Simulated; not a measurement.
# How the atoms of CuRhO₂ vibrate

CuRhO₂ in the trigonal space group R3̄m. Drawn are three of the zone-centre modes. The arrows give direction and relative size of each atom's displacement. Modes computed with LDA by linear response (a plane-wave cutoff of 420 eV and 12 × 12 × 12 k-points), at the computed lattice constants.

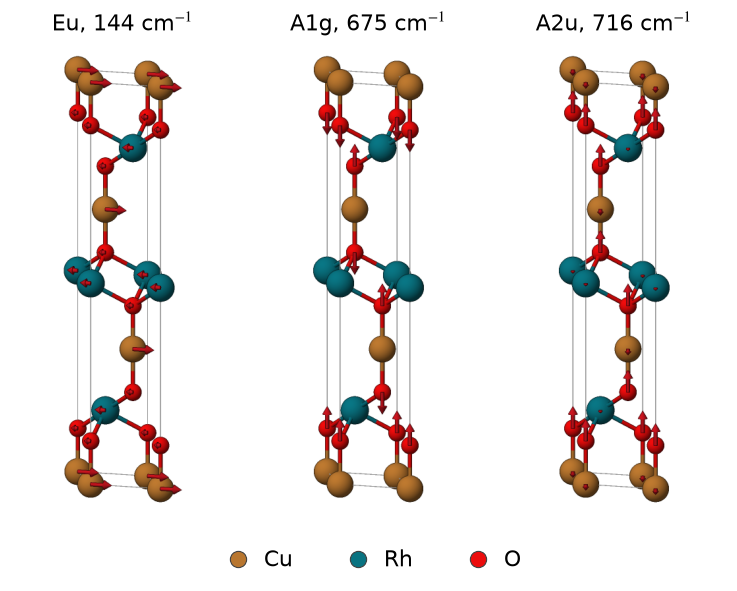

- The Eu mode at 144 cm⁻¹ is twofold, so the motion can also point elsewhere; in it Cu has 67 % of the kinetic energy.
- The A1g mode at 675 cm⁻¹: only O atoms move. It absorbs no infrared light.
- The A2u mode at 716 cm⁻¹: O has 82 % of the kinetic energy.
- The electric field that a polar vibration sets up near the zone centre splits off a longitudinal mode at a higher frequency, which isn't drawn here.

The run (DFPT phonons, LDA, CuRhO2, 4 atoms, k-mesh 12×12×12, cutoff 420 eV) took 3.5 min on 2 threads of AMD EPYC 9R45 (Zen 5), shared host.
